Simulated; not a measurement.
## I-4 (COD entry) Al2CdS4, size series (56 atoms): a reference run and its variants

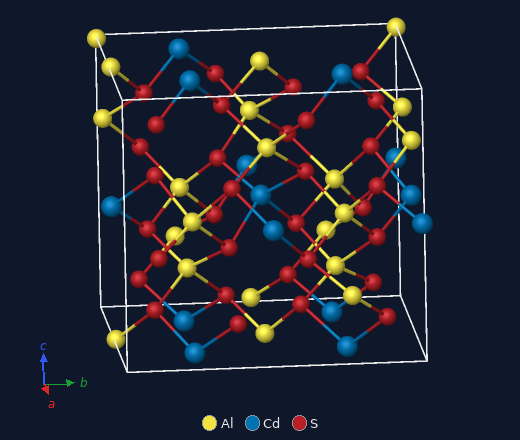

The cell (aluminium yellow, cadmium blue, sulfur red). Bonds to atoms that aren't drawn are left out. Some periodic images of atoms are drawn too.

The cell holds 56 atoms: 16 Al, 8 Cd and 32 S. Its edges and angles: a = 11.128 Å, b = 11.128 Å, c = 10.320 Å, α = 90.0°, β = 90.0°, γ = 90.0°. It derives from Al2CdS4 (I-4, COD entry), repeated 2×2×1. I-4 (COD entry) Al2CdS4 (cell 5.564, 5.564, 10.32, 90, 90, 90), 2 x 2 x 1 conventional cells; every coordinate displaced by a Gaussian of 0.08 Å.

Geometry: as built.

Reference run: Kohn-Sham DFT, PBE, PAW (set soft_2), plane waves, cutoff 420 eV, Γ point, fermi-dirac smearing of 0.05 eV.

```
r.m.s. force component                           : 1.165 eV/Å
pressure                                         : 0.8869 GPa
gap (highest filled to lowest empty level) : 2.131 eV
SCF cycles                                       : 7
time                                             : 8.8 s on 4 threads of Arm Neoverse V2, shared host
```

Q: Estimate how much each variant changes the results, and its time and memory.
- cutoff 250 eV
- support functions low
- dispersion D3(BJ)
- cutoff 500 eV
- own harder PAW set (900 eV)
- functional r2SCAN (500 eV)

Each row is set against the plane-wave reference (Kohn-Sham DFT, PBE, PAW (set soft_2), plane waves; r.m.s. force component 1.16 eV/Å). Energies are set beside the reference only for runs with its functional, potentials and electron count. The program adds a Pulay correction for the finite basis to its stress, so pressure follows the cutoff otherwise than in a code without one. Times are for 4 threads of Arm Neoverse V2, shared host. The reference's time includes grids, which some other runs skip.

```tsv
run	Δ force, r.m.s. (meV/Å)	share of r.m.s. force (%)	Δ energy (meV/atom)	Δ pressure (GPa)	Δ gap (eV)	cycles	time	host memory (GiB)
reference	-	-	-	-	-	7	8.8 s	1.3
cutoff 250 eV	19.4	1.67	288	0.287	-0.0014	8	4.3 s	0.77
support functions low	0.267	0.0229	-0.689	0.0016	2.0e-4	10	64 s	2.0
dispersion D3(BJ)	5.67	0.487	-	-2.17	0	7	8.1 s	1.3
cutoff 500 eV	0.063	0.0054	-0.518	-0.001	2.0e-4	7	11 s	1.7
own harder PAW set (900 eV)	2.56	0.220	-	0.0177	0.0013	10	40 s	4.4
functional r2SCAN (500 eV)	82.5	7.08	-	-1.64	0.501	8	30 s	3.6
```

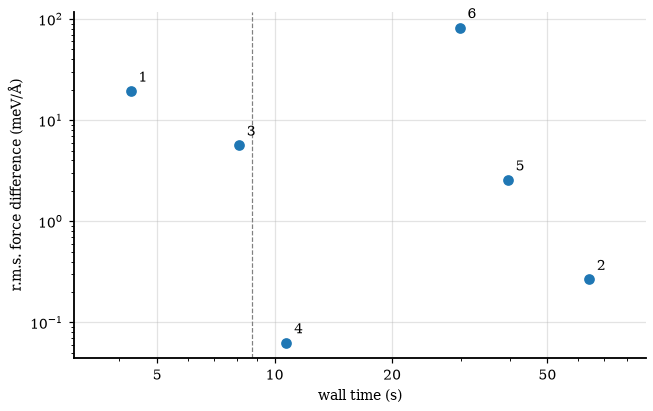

Force difference from the reference against wall time; the dashed line marks the reference's time. Points: 1 cutoff 250 eV; 2 support functions low; 3 dispersion D3(BJ); 4 cutoff 500 eV; 5 own harder PAW set (900 eV); 6 functional r2SCAN (500 eV).

Among the changes of functional, dispersion, potentials or spin set against this reference, functional r2SCAN (500 eV) moves the forces most, by 82 meV/Å r.m.s. (7.1 %). Among numerical settings the force difference runs from 0.063 meV/Å (cutoff 500 eV) to 19 meV/Å (cutoff 250 eV). At 56 atoms the run with support functions low takes roughly 7.3 times the time of plane waves (whose run also made extra analyses, so the like-for-like ratio is larger), in 10 SCF cycles against 7. Differences between support functions and plane waves include what basis error the plane-wave run still has. 

[Logs are printed without paths, hosts, clocks, repeated set-up lines and the standing remarks that a program may print on its own settings, such as how far it seeks lower states.]

[Hosts, paths, dates, database ids (printed as entryN), source tags and the programs' standing remarks are cut or masked in the printed files.]
